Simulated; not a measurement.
# S: what a guessed cell relaxes into

Where does this trial cell of S go when cell and atoms are let free?

Computed with an electronic-structure code (DFT PBE+D3(BJ), scalar-relativistic, plane waves, PAW, unless a step's input says otherwise).

**1. The system as given**

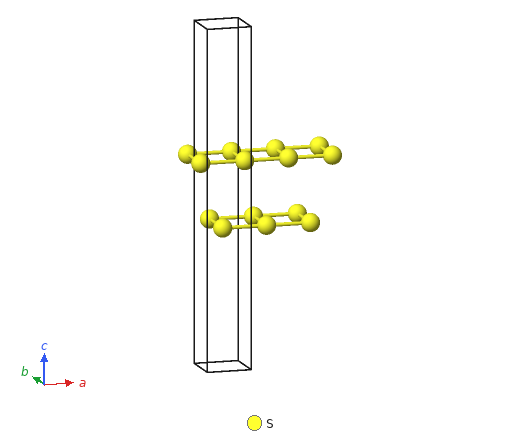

The starting structure, seen slightly off an axis (sulfur yellow). 3×2×1 cells are drawn. Atoms on the faces are drawn again on the opposite ones.

Structure file:

```cif
data_structure
_symmetry_space_group_name_H-M 'Pmma'
_symmetry_Int_Tables_number 51
_cell_length_a 2.3527
_cell_length_b 2.3527
_cell_length_c 18.0000
_cell_angle_alpha 90.000
_cell_angle_beta 90.000
_cell_angle_gamma 90.000
_cell_volume 99.63
loop_
_atom_site_label
_atom_site_type_symbol
_atom_site_symmetry_multiplicity
_atom_site_Wyckoff_symbol
_atom_site_fract_x
_atom_site_fract_y
_atom_site_fract_z
_atom_site_occupancy
S1 S 2 f 0.25000 0.50000 0.40375 1
```

The cell is invented: sheets of the Se type as a bilayer. Lengths come from tabulated atomic sizes and are only a guess.

Only a and b are periodic; c spans vacuum, so the box's volume, pressure and space group aren't properties of the sheet.

**2. The guess as it stands, on a coarse mesh**

Input file input.yaml:

```yaml
crystal:
  lattice:
    - [2.35266675, 0.0, 0.0]
    - [0.0, 2.35266675, 0.0]
    - [0.0, 0.0, 18.0]
  atoms:
    - { symbol: S, position: [0.5, 0.5, 0.40375] }
    - { symbol: S, position: [0.0, 0.5, 0.59625] }
  periodic: [true, true, false]
basis:
  ecutwfc: 420
kpoints:
  mp_grid: { grid: [8, 8, 1] }
hamiltonian:
  xc: pbe
  dispersion: d3bj
scf:
  occupations: { method: gaussian, width: 0.1 }
  lower_state_search: "off"
output:
  forces: true
  stress: true
  eigenvalues: true
```

The run is started by

```sh
> dft run input.yaml --threads 1 --pin off --max-ram 2048MiB --backend cpu --events-out ev --progress --plain --runs-dir out
```

The log of the run (excerpt; [...] marks lines left out):

```text
Warning: crystal.periodic: the lattice vector that does not repeat stood 0.000° off the slab's normal, 18.000 Å along it as the deck builds it. The run solves the slab on a vector along the normal, 30.730 Å long, with every atom where it was (on the deck's vector they left 14.54 Å outside [...]
Warning: RAYON_NUM_THREADS=1 ignored (pool sized by the plan → 1); use --threads N
[...]
Pseudopotentials: kind: paw
Pseudopotential: S, paw, valence charge 6, recommended cutoff 420 eV (normal), S.paw
Functional definition: PBE
[...]
Crystal: 2 atoms, lattice volume = 170.092 Å³
Basis set: ecut = 420 eV, 3283 PW (Γ), exchange–correlation on 32×32×432 points (8 copies of the dense FFT grid, shifted against one another)
Bands: 10, of which v1, the nominal top of the filled ones, is band 6 counted from 1 (5 counted from 0)
Symmetry: 8 space group operations
Space group: Pmma (ITA 51), of the structure as read, at distance tolerance 5.5e-5 Å
k-points: 25 of 64
[...]
SCF iter   1: F=—  HF=-1803.563229 eV  |F-HF|=—  |Δ(HF+E_count)|=         —  Δρ=1.62e-3  dr2=5.56e-3  ethr=1.77e-3  ⟨swp⟩=10.3  Hψ=2709  notcnv=0
[...]
SCF iter   6: F=-1803.566071 eV  HF=-1803.566071 eV  |F-HF|=4.54e-8  |Δ(HF+E_count)|=   7.90e-7  Δρ=5.63e-6  dr2=5.50e-8  ethr=8.33e-10  ⟨swp⟩=9.9  Hψ=2025  notcnv=0
[...]
SCF converged after 6 iterations
Free energy (F): -1803.566071 eV
[...]
E sigma→0 (E₀):  -1803.560344 eV
Entropy (-TS):   -0.011454 eV (-5.727 meV/atom)
Fermi energy:    -5.624888 eV
[...]
--- Forces (eV/Å), atoms counted from 1 ---
  atom   1  S      0.00000000     0.00000000     0.02038852
  atom   2  S      0.00000000     0.00000000    -0.02038852
[...]
--- 2D stress c σ (N/m, compression-positive) ---
        1.085812       0.000000       0.000000
        0.000000      -0.497075       0.000000
        0.000000       0.000000       0.000000
  P = ½ c Tr σ = 0.2944 N/m
--- Band table (eV; the first three rows and the last of 25) ---
  k-point 0: bands = ["-22.4862", "-22.3018", "-11.1624", "-9.8473", "-1.4682 (-1.4683°)", "-0.9777 (-0.9777°)", "-0.9753 (-0.9753°)", "-0.9019", "-0.9019", "-0.6100"]
[...]
  ° read free of the cell's end (the report's vacuum.weakly_bound_levels)
```

It took 3.1 s on 1 thread of Arm Neoverse V2, shared host; peak memory 0.35 GiB.

From the probe: largest force 0.02 eV/Å, gap on this mesh none (metal). A cheap, loose relaxation comes first.

**3. Rough relaxation on the coarse mesh**

Changes to input.yaml since step 2:

```diff
@@ -23 +23,6 @@
   eigenvalues: true
+relax:
+  adjacent_minimum: "off"
+  f_tol: 0.04
+  max_steps: 70
+  cell: { stress_2d_tol: 0.16 }
```

The run is started by

```sh
> dft run input.yaml --threads 1 --pin off --max-ram 2048MiB --backend cpu --events-out ev --progress --plain --runs-dir out
```

The log of the run:

```text
Warning: crystal.periodic: the lattice vector that does not repeat stood 0.000° off the slab's normal, 18.000 Å along it as the deck builds it. The run solves the slab on a vector along the normal, 30.730 Å long, with every atom where it was (on the deck's vector they left 14.54 Å outside them, and the widest stretch free of ions among them is 3.46 Å). A fractional position that the run reports is one of the run's cell, which starts as this one, and not of the deck's: it goes into a deck with that cell's vectors. The slab on that cell runs as it stands in a deck that lists each atom with its symbol and moment, types crystal.periodic and leaves out crystal.checkpoint, crystal.saddle_side, crystal.structure_sha256, crystal.space_group, crystal.setting, crystal.reduce_to_primitive, crystal.supercell, crystal.defects and each atom's wyckoff. Where those keys changed the vectors of the plane, lay the indices of each lattice_plane and lattice_line anew on these rows. Along the normal they count this vector already. An outside_sphere can name other atoms there (type this run's as sites). In the order of the run's atom list the slab is: crystal.lattice: [[2.35266675, 0.0, 0.0], [0.0, 2.35266675, 0.0], [0.0, 0.0, 30.729999999999997]]; position: [0.5, 0.5, 0.23649528148389196]; position: [0.0, 0.5, 0.3492515457207939];
Warning: RAYON_NUM_THREADS=1 ignored (pool sized by the plan → 1); use --threads N
crystal.periodic: the lattice vector that does not repeat stood 0.000° off the slab's normal, 18.000 Å along it as the deck builds it. The run solves the slab on a vector along the normal, 30.730 Å long, with every atom where it was (on the deck's vector they left 14.54 Å outside them, and the widest stretch free of ions among them is 3.46 Å). A fractional position that the run reports is one of the run's cell, which starts as this one, and not of the deck's: it goes into a deck with that cell's vectors. The slab on that cell runs as it stands in a deck that lists each atom with its symbol and moment, types crystal.periodic and leaves out crystal.checkpoint, crystal.saddle_side, crystal.structure_sha256, crystal.space_group, crystal.setting, crystal.reduce_to_primitive, crystal.supercell, crystal.defects and each atom's wyckoff. Where those keys changed the vectors of the plane, lay the indices of each lattice_plane and lattice_line anew on these rows. Along the normal they count this vector already. An outside_sphere can name other atoms there (type this run's as sites). In the order of the run's atom list the slab is: crystal.lattice: [[2.35266675, 0.0, 0.0], [0.0, 2.35266675, 0.0], [0.0, 0.0, 30.729999999999997]]; position: [0.5, 0.5, 0.23649528148389196]; position: [0.0, 0.5, 0.3492515457207939];
Engine: dft, aarch64-unknown-linux-gnu
Pseudopotentials: kind: paw
Pseudopotential: S, paw, valence charge 6, recommended cutoff 420 eV (normal), S.paw
Functional definition: PBE
  parameter kappa = 0.804
  parameter beta = 0.06672455060314922
  exchange = pbe_x(kappa = kappa, mu = beta*pi^2/3)
  correlation = pbe_c(beta = beta)
Crystal: 2 atoms, lattice volume = 170.092 Å³
Basis set: ecut = 420 eV, 3283 PW (Γ), exchange–correlation on 32×32×432 points (8 copies of the dense FFT grid, shifted against one another)
Bands: 10, of which v1, the nominal top of the filled ones, is band 6 counted from 1 (5 counted from 0)
Symmetry: 8 space group operations
Space group: Pmma (ITA 51), of the structure as read, at distance tolerance 5.5e-5 Å
k-points: 25 of 64
Non-local potential: S, projectors of the file, l = 0: 2, l = 1: 2, l = 2: 2
PAW form: soft (Blöchl's): semilocal exchange-correlation on the pseudo side does not see the compensation charge
PAW one-centre angular grid: S, 110 points (default); XC on 64 Gauss nodes
Initial density: superposition of atomic densities (neutral atoms: chi_scale 0, normalization atom), corrected by the library's trained network
Initial wavefunctions: pseudopotential atomic-orbital guess
Functional: x = pbe(κ = 0.804, μ = 0.2195149727645171), c = pbe(β = 0.06672455060314922)
SCF iter   1: F=—  HF=-1803.563229 eV  |F-HF|=—  |Δ(HF+E_count)|=         —  Δρ=1.62e-3  dr2=5.56e-3  ethr=1.77e-3  ⟨swp⟩=10.3  Hψ=2709  notcnv=0
preconditioner: auto → LDOS  [metal: Δε(μ)=0.075 eV  Ē_g=11.476 eV  σ=0.100 eV  W_gap=0.40  n_scr=16 (ndim 8)  ℏωp=9.9 eV  f_vac=0.744  D(μ)=2.29/eV (n_scr^D=14)  β→1.0]
SCF iter   2: F=—  HF=-1803.565699 eV  |F-HF|=—  |Δ(HF+E_count)|=   2.47e-3  Δρ=4.86e-4  dr2=2.49e-4  ethr=4.63e-5  ⟨swp⟩=3.5  Hψ=797  notcnv=0  defer=5
SCF iter   3: F=—  HF=-1803.566011 eV  |F-HF|=—  |Δ(HF+E_count)|=   3.11e-4  Δρ=2.27e-4  dr2=1.63e-4  ethr=2.07e-6  ⟨swp⟩=3.2  Hψ=499  notcnv=0  defer=5
SCF iter   4: F=—  HF=-1803.565995 eV  |F-HF|=—  |Δ(HF+E_count)|=   1.59e-5  Δρ=1.07e-4  dr2=4.14e-5  ethr=1.35e-6  ⟨swp⟩=2.6  Hψ=377  notcnv=0  defer=5
SCF iter   5: F=—  HF=-1803.566070 eV  |F-HF|=—  |Δ(HF+E_count)|=   7.50e-5  Δρ=3.43e-5  dr2=3.06e-6  ethr=3.45e-7  ⟨swp⟩=2.7  Hψ=374  notcnv=0  defer=5
SCF iter   6: F=-1803.566071 eV  HF=-1803.566071 eV  |F-HF|=4.67e-8  |Δ(HF+E_count)|=   7.98e-7  Δρ=5.74e-6  dr2=5.58e-8  ethr=8.33e-10  ⟨swp⟩=9.9  Hψ=2023  notcnv=0
SCF 1 converged in 6 iterations: F = -1803.566071 eV  dr2 = 5.58e-8
relax step   1: F+E_penalty+E_count = -1803.56607071 eV  Δ(F+E_penalty+E_count) = +0.000e0 eV  max|allowed force component| = 2.039e-2 eV/Å  Δτ_max = 0.0000 Å  P = +0.294 N/m  Ω = 170.092 Å³  fix = [c, alpha, beta]  reactions: c +0.000 N/m  (6 SCF iters, dr2 threshold 1.00e-7 eV, accepted)
Crystal: 2 atoms, lattice volume = 170.318 Å³
Initial density: handed on by an earlier stage of this run
Initial wavefunctions: those handed on with the density
iter 1 solved again at ethr=5.51e-4 eV; its pass at ethr=3.10e-3 eV (dr2=6.61e-2 eV) is discarded
SCF iter   1: F=—  HF=-1803.535496 eV  |F-HF|=—  |Δ(HF+E_count)|=         —  Δρ=7.92e-3  dr2=6.33e-2  ethr=5.51e-4  ⟨swp⟩=1.3  Hψ=3029  notcnv=0
preconditioner: auto → LDOS  [insulator: Δε(μ)=0.183 eV  Ē_g=11.528 eV  σ=0.100 eV  W_gap=0.80  n_scr=16 (ndim 8)  ℏωp=9.9 eV  f_vac=0.757  D(μ)=0.91/eV (n_scr^D=8)  ε∞_Penn≈1.7  β→1.0]
SCF iter   2: F=—  HF=-1803.552526 eV  |F-HF|=—  |Δ(HF+E_count)|=   1.70e-2  Δρ=5.19e-3  dr2=1.35e-1  ethr=5.27e-4  ⟨swp⟩=4.0  Hψ=669  notcnv=0
SCF iter   3: F=—  HF=-1803.522976 eV  |F-HF|=—  |Δ(HF+E_count)|=   2.95e-2  Δρ=1.07e-3  dr2=2.39e-3  ethr=5.27e-4  ⟨swp⟩=2.8  Hψ=512  notcnv=0
SCF iter   4: F=—  HF=-1803.522955 eV  |F-HF|=—  |Δ(HF+E_count)|=   2.10e-5  Δρ=1.82e-4  dr2=2.81e-5  ethr=1.99e-5  ⟨swp⟩=3.1  Hψ=494  notcnv=0
SCF iter   5: F=—  HF=-1803.523066 eV  |F-HF|=—  |Δ(HF+E_count)|=   1.11e-4  Δρ=2.71e-5  dr2=5.12e-7  ethr=2.34e-7  ⟨swp⟩=3.2  Hψ=511  notcnv=0
SCF iter   6: F=-1803.523070 eV  HF=-1803.523070 eV  |F-HF|=1.04e-7  |Δ(HF+E_count)|=   3.81e-6  Δρ=3.25e-6  dr2=1.11e-8  ethr=1.67e-9  ⟨swp⟩=12.7  Hψ=2022  notcnv=0
SCF 2 converged in 6 iterations: F = -1803.523070 eV  dr2 = 1.11e-8
relax step   2: F+E_penalty+E_count = -1803.52306996 eV  Δ(F+E_penalty+E_count) = +4.300e-2 eV  max|allowed force component| = 3.095e-1 eV/Å  Δτ_max = 0.1950 Å  P = -0.092 N/m  Ω = 170.318 Å³  energy of the carried Pulay correction = -2.799e-6 eV  fix = [c, alpha, beta]  (6 SCF iters, dr2 threshold 2.00e-7 eV, rejected (line search))
Crystal: 2 atoms, lattice volume = 170.383 Å³
iter 1 solved again at ethr=4.50e-4 eV; its pass at ethr=3.10e-3 eV (dr2=5.40e-2 eV) is discarded
SCF iter   1: F=—  HF=-1803.578367 eV  |F-HF|=—  |Δ(HF+E_count)|=         —  Δρ=7.40e-3  dr2=5.42e-2  ethr=4.50e-4  ⟨swp⟩=1.3  Hψ=3010  notcnv=0
preconditioner: auto → LDOS  [metal: Δε(μ)=0.071 eV  Ē_g=11.472 eV  σ=0.100 eV  W_gap=0.38  n_scr=16 (ndim 8)  ℏωp=9.9 eV  f_vac=0.741  D(μ)=2.20/eV (n_scr^D=14)  β→1.0]
SCF iter   2: F=—  HF=-1803.581049 eV  |F-HF|=—  |Δ(HF+E_count)|=   2.68e-3  Δρ=3.92e-3  dr2=6.42e-2  ethr=4.50e-4  ⟨swp⟩=3.3  Hψ=574  notcnv=0
SCF iter   3: F=—  HF=-1803.567687 eV  |F-HF|=—  |Δ(HF+E_count)|=   1.34e-2  Δρ=8.00e-4  dr2=2.37e-3  ethr=4.50e-4  ⟨swp⟩=2.9  Hψ=504  notcnv=0
SCF iter   4: F=—  HF=-1803.567351 eV  |F-HF|=—  |Δ(HF+E_count)|=   3.36e-4  Δρ=1.45e-4  dr2=3.23e-5  ethr=1.97e-5  ⟨swp⟩=3.2  Hψ=483  notcnv=0
SCF iter   5: F=—  HF=-1803.567447 eV  |F-HF|=—  |Δ(HF+E_count)|=   9.60e-5  Δρ=2.88e-5  dr2=7.52e-7  ethr=2.69e-7  ⟨swp⟩=3.1  Hψ=485  notcnv=0
SCF iter   6: F=—  HF=-1803.567449 eV  |F-HF|=—  |Δ(HF+E_count)|=   1.60e-6  Δρ=4.05e-6  dr2=3.84e-8  ethr=6.26e-9  ⟨swp⟩=2.8  Hψ=492  notcnv=0
SCF iter   7: F=—  HF=-1803.567449 eV  |F-HF|=—  |Δ(HF+E_count)|=   6.29e-8  Δρ=8.99e-7  dr2=6.34e-10  ethr=3.20e-10  ⟨swp⟩=3.1  Hψ=463  notcnv=0
SCF iter   8: F=-1803.567449 eV  HF=-1803.567449 eV  |F-HF|=1.46e-9  |Δ(HF+E_count)|=   1.65e-8  Δρ=1.87e-7  dr2=2.50e-11  ethr=1.00e-12  ⟨swp⟩=11.3  Hψ=1931  notcnv=0
SCF 3 converged in 8 iterations: F = -1803.567449 eV  dr2 = 2.50e-11
relax step   3: F+E_penalty+E_count = -1803.56744858 eV  Δ(F+E_penalty+E_count) = -1.378e-3 eV  max|allowed force component| = 9.495e-3 eV/Å  Δτ_max = 0.0121 Å  P = +0.065 N/m  Ω = 170.383 Å³  energy of the carried Pulay correction = -3.603e-6 eV  fix = [c, alpha, beta]  reactions: c +0.000 N/m  (8 SCF iters, accepted)
Crystal: 2 atoms, lattice volume = 170.457 Å³
iter 1 solved again at ethr=1.85e-6 eV; its pass at ethr=3.10e-3 eV (dr2=2.22e-4 eV) is discarded
SCF iter   1: F=—  HF=-1803.567661 eV  |F-HF|=—  |Δ(HF+E_count)|=         —  Δρ=4.06e-4  dr2=1.65e-4  ethr=1.85e-6  ⟨swp⟩=4.2  Hψ=2826  notcnv=0
preconditioner: auto → LDOS  [metal: Δε(μ)=0.064 eV  Ē_g=11.469 eV  σ=0.100 eV  W_gap=0.34  n_scr=16 (ndim 8)  ℏωp=9.9 eV  f_vac=0.744  D(μ)=2.12/eV (n_scr^D=14)  β→1.0]
SCF iter   2: F=—  HF=-1803.567731 eV  |F-HF|=—  |Δ(HF+E_count)|=   7.03e-5  Δρ=2.17e-4  dr2=1.89e-4  ethr=1.38e-6  ⟨swp⟩=2.4  Hψ=416  notcnv=0
SCF iter   3: F=—  HF=-1803.567696 eV  |F-HF|=—  |Δ(HF+E_count)|=   3.55e-5  Δρ=5.93e-5  dr2=2.10e-5  ethr=1.38e-6  ⟨swp⟩=2.4  Hψ=364  notcnv=0
SCF iter   4: F=—  HF=-1803.567693 eV  |F-HF|=—  |Δ(HF+E_count)|=   2.45e-6  Δρ=1.08e-5  dr2=4.88e-7  ethr=1.75e-7  ⟨swp⟩=2.7  Hψ=385  notcnv=0
SCF iter   5: F=-1803.567693 eV  HF=-1803.567693 eV  |F-HF|=2.27e-8  |Δ(HF+E_count)|=   9.56e-8  Δρ=2.42e-6  dr2=1.04e-8  ethr=1.52e-9  ⟨swp⟩=10.5  Hψ=1829  notcnv=0
SCF 4 converged in 5 iterations: F = -1803.567693 eV  dr2 = 1.04e-8
relax step   4: F+E_penalty+E_count = -1803.56769326 eV  Δ(F+E_penalty+E_count) = -2.447e-4 eV  max|allowed force component| = 6.471e-4 eV/Å  Δτ_max = 0.0091 Å  P = -0.008 N/m  Ω = 170.457 Å³  energy of the carried Pulay correction = -4.525e-6 eV  fix = [c, alpha, beta]  reactions: c +0.000 N/m  (5 SCF iters, dr2 threshold 1.82e-7 eV, accepted)
Initial wavefunctions: pseudopotential atomic-orbital guess (no wavefunctions were taken with the density)
iter 1 solved again at ethr=4.99e-7 eV; its pass at ethr=3.10e-3 eV (dr2=5.99e-5 eV) is discarded
SCF iter   1: F=—  HF=-1803.567626 eV  |F-HF|=—  |Δ(HF+E_count)|=         —  Δρ=3.15e-6  dr2=1.58e-8  ethr=4.99e-7  ⟨swp⟩=5.5  Hψ=3956  notcnv=0
eigensolver tolerance schedule: the retry pair's looser diagonalisation over-reported the residual by 3797.18 of it (diagonalisation noise at 1.57 of the residual, at the tolerance the schedule requests for it); recorded, not acted on — ethr = c·dr2/N_el stays at c = 1.0e-1
preconditioner: auto → LDOS  [metal: Δε(μ)=0.066 eV  Ē_g=11.470 eV  σ=0.100 eV  W_gap=0.36  n_scr=16 (ndim 8)  ℏωp=9.9 eV  f_vac=0.743  D(μ)=2.13/eV (n_scr^D=14)  β→1.0]
SCF iter   2: F=—  HF=-1803.567698 eV  |F-HF|=—  |Δ(HF+E_count)|=   7.17e-5  Δρ=2.68e-6  dr2=2.93e-8  ethr=1.31e-10  ⟨swp⟩=4.7  Hψ=733  notcnv=0
SCF iter   3: F=—  HF=-1803.567698 eV  |F-HF|=—  |Δ(HF+E_count)|=   5.65e-9  Δρ=8.36e-7  dr2=5.48e-10  ethr=1.31e-10  ⟨swp⟩=2.1  Hψ=339  notcnv=0
SCF iter   4: F=-1803.567698 eV  HF=-1803.567698 eV  |F-HF|=1.37e-9  |Δ(HF+E_count)|=   2.33e-9  Δρ=2.24e-7  dr2=5.45e-11  ethr=1.00e-12  ⟨swp⟩=12.0  Hψ=1784  notcnv=0
SCF 5 converged in 4 iterations: F = -1803.567698 eV  dr2 = 5.45e-11
relax step   5: F+E_penalty+E_count = -1803.56769807 eV  Δ(F+E_penalty+E_count) = -4.815e-6 eV  max|allowed force component| = 6.395e-4 eV/Å  Δτ_max = 0.0000 Å  P = -0.008 N/m  Ω = 170.457 Å³  fix = [c, alpha, beta]  reactions: c +0.000 N/m  stress off target by 1.38e-2 N/m on what of the cell is left free  SCF on the basis re-selected at this cell (its energy is not comparable with the rows above)  (4 SCF iters)
basis re-selected at this cell: Δ(F+E_penalty+E_count) = -4.815e-6 eV, ΔP = +0.000 N/m vs the last step (what re-selecting the basis moved, of the pressure what is left beyond the Pulay correction that the steps carried, after the strain that the cell walked since its last selection, with what the two solves' SCF thresholds leave and, on support functions, any second-order correction that the steps lacked; it is no measure of the basis error at this ecutwfc). This SCF's stress stands 1.38e-2 N/m from its target on what of the cell is left free (relax.cell.stress_2d_tol is 1.60e-1 N/m) and its largest allowed force component is 6.39e-4 eV/Å (relax.f_tol is 4.00e-2 eV/Å): within both
SCF converged after 4 iterations
Free energy (F): -1803.567698 eV
Harris-Foulkes:  -1803.567698 eV  (|F-HF|=1.37e-9)
Internal energy: -1803.557055 eV  (E = F + TS)
E sigma→0 (E₀):  -1803.562376 eV
Entropy (-TS):   -0.010643 eV (-5.322 meV/atom)
Fermi energy:    -5.646203 eV
--- Per-component energies (eV) ---
  E_band       = -147.796205
  E_kinetic    = 210.499267
  E_local      = -13432.247544  (includes V_loc(G=0)·N_el)
  E_nonlocal   = 58.580929
  E_hartree    = 6599.163913
  E_xc         = -192.826331
  E_vxc        = -173.088844  (∫ρ·V_xc dr)
  E_paw        = -1200.333264  (= ΣΔE_a)
  E_vpaw       = -9.867729  (= ΣTr[D̂ρ^β])
  E_aug_tail   = 0.000003  (compensation charges beyond the density's cutoff)
  E_ewald      = 6154.064498
  E_disp       = -0.458527  (pairwise vdW)
  E_smearing   = -0.010643  (= −TS)
  E_closure    = 0.000000  (closes the sum)
  Σ components = -1803.567698   (vs F -1803.567698, Δ=0.00e0)
--- Forces (eV/Å), atoms counted from 1 ---
  atom   1  S      0.00000000     0.00000000     0.00063948
  atom   2  S      0.00000000     0.00000000    -0.00063948
  max |Σ_I F_I| component: 0.00e0 eV/Å
--- 2D stress c σ (N/m, compression-positive) ---
       -0.001489       0.000000       0.000000
        0.000000      -0.013837       0.000000
        0.000000       0.000000       0.000000
  P = ½ c Tr σ = -0.0077 N/m
--- Band table (eV; the first three rows and the last of 25) ---
  k-point 0: bands = ["-22.4843", "-22.2816", "-11.1934", "-9.8023", "-1.4506 (-1.4507°)", "-1.1667 (-1.1667°)", "-1.0814 (-1.0814°)", "-0.8685", "-0.7873", "-0.6009"]
  k-point 1: bands = ["-22.1145", "-21.9128", "-10.8467", "-9.4729", "-4.0187", "-3.8975", "-1.0209 (-1.0209°)", "-0.9103 (-0.9103°)", "-0.8270", "-0.1886"]
  k-point 2: bands = ["-21.0314", "-20.8329", "-9.8504", "-8.5357", "-8.2748", "-8.1278", "-0.2023 (-0.2023°)", "-0.1247 (-0.1247°)", "0.2068", "1.0109"]
  k-point 24: bands = ["-13.4447", "-13.4447", "-10.8211", "-10.8211", "-10.6448", "-10.6448", "-4.1169", "-4.1169", "-2.1752", "-2.1752"]
  ° read free of the cell's end (the report's vacuum.weakly_bound_levels)
--- Relaxed structure (4 steps of the walk, 3 accepted, 1 SCFs on fresh bases) ---
  F+E_penalty+E_count = -1803.56769807 eV   max|allowed force component| = 6.395e-4 eV/Å   (the final SCF, on the basis selected at the relaxed cell)
  cell:  # Å, volume = 170.4572 Å³
    - [2.364173424924623, 0.0, 0.0]
    - [0.0, 2.346245602261038, 0.0]
    - [0.0, 0.0, 30.729999999999997]
  atoms:
    - { symbol: S, position: [0.5, 0.5, 0.237185819473452] }
    - { symbol: S, position: [0.0, 0.5, 0.34856100773123383] }
```

Wall time 18 s (1 thread of Arm Neoverse V2, shared host); peak memory 0.37 GiB.

Relaxation path:

```csv
step,energy from step 1 (eV/cell),largest force component (eV/Å),area (Å²)
1,0.0000,0.0204,5.535
2,0.0430,0.3095,5.542
3,-0.0014,0.0095,5.545
4,-0.0016,0.0006,5.547
5,-0.0016,0.0006,5.547
```

Step 1 is the start. The plane-wave basis is chosen anew at step 5, where the geometry repeats and the energy can jump. Not accepted: step 2. The program itself set the box along c to 30.7 Å, to cut off the images.

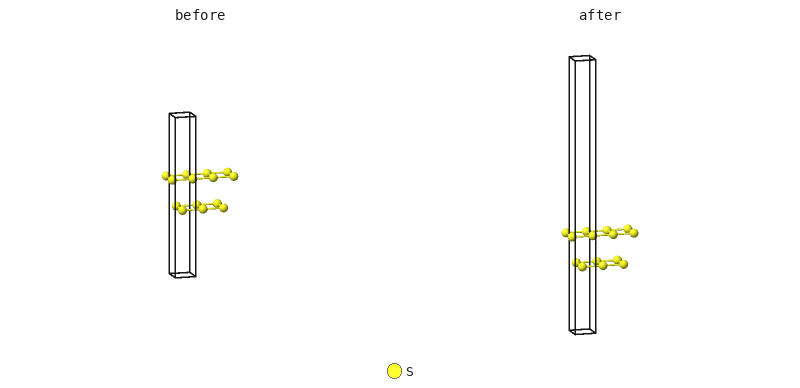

The sheet before (left) and after (right) the relaxation, at one scale.

|  | before | after |
| --- | --- | --- |
| a (Å) | 2.353 | 2.364 |
| b (Å) | 2.353 | 2.346 |
| γ (°) | 90.0 | 90.0 |
| area (Å²/atom) | 2.77 | 2.77 |
| thickness between outermost nuclei (Å) | 3.46 | 3.42 |
| shortest distance (Å) | 2.353 | 2.346 |
| layer group | pmma (No. 41) | pmma (No. 41) |

(Part 1 of 2 ends here.)
